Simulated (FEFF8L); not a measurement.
# Fine structure above the Cu K edge of CuI

Marshite (CuI), cubic, space group F4̄3m (No. 216); a = 6.063 Å. The EXAFS of the Cu atoms was computed with FEFF from the structure: scattering paths within 5.5 Å, amplitude factor 0.9. Left: the oscillations, weighted by k². Right: the size of their Fourier transform over k from 3 to 14.5 1/Å. Ticks at the foot mark the neighbours' distances.

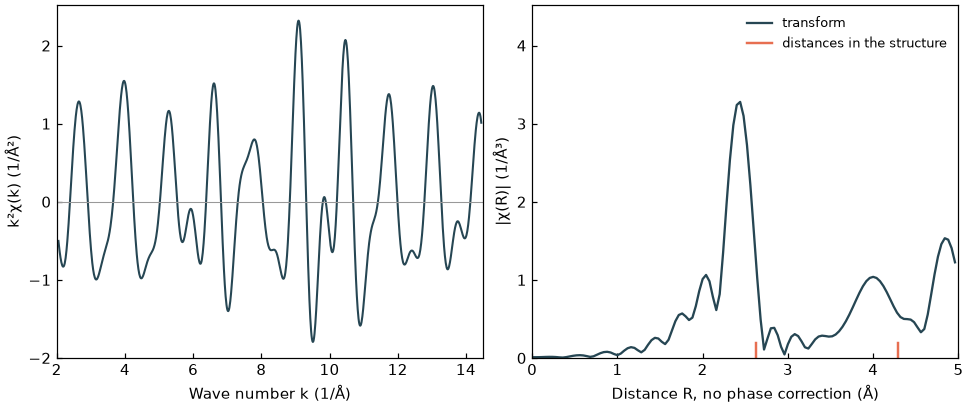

The nearest neighbours are four I at 2.63 Å and 12 Cu at 4.29 Å. The transform's peaks needn't stand at these distances: no phase correction is made, shells interfere, scattering over several neighbours adds peaks of its own, and a heavy neighbour alone can give two peaks. The highest peak lies at 2.43 Å. The curves are for 10 K; the thermal damping follows a Debye model with 190 K, an assumed value. One Debye temperature serves for all pairs, so stiff bonds are damped too much and soft ones too little.

Wall times in the study that this comes from, which may hold more runs than are used here (FEFF8L, CuI, core hole full), all on 1 thread of Arm Neoverse N1, shared host:

| run | wall time |
| --- | --- |
| EXAFS paths | 15 s |
| EXAFS from stored paths | 0.1 s |

Each time is that of one step. Some steps read the files of earlier runs, which need not all be listed here.
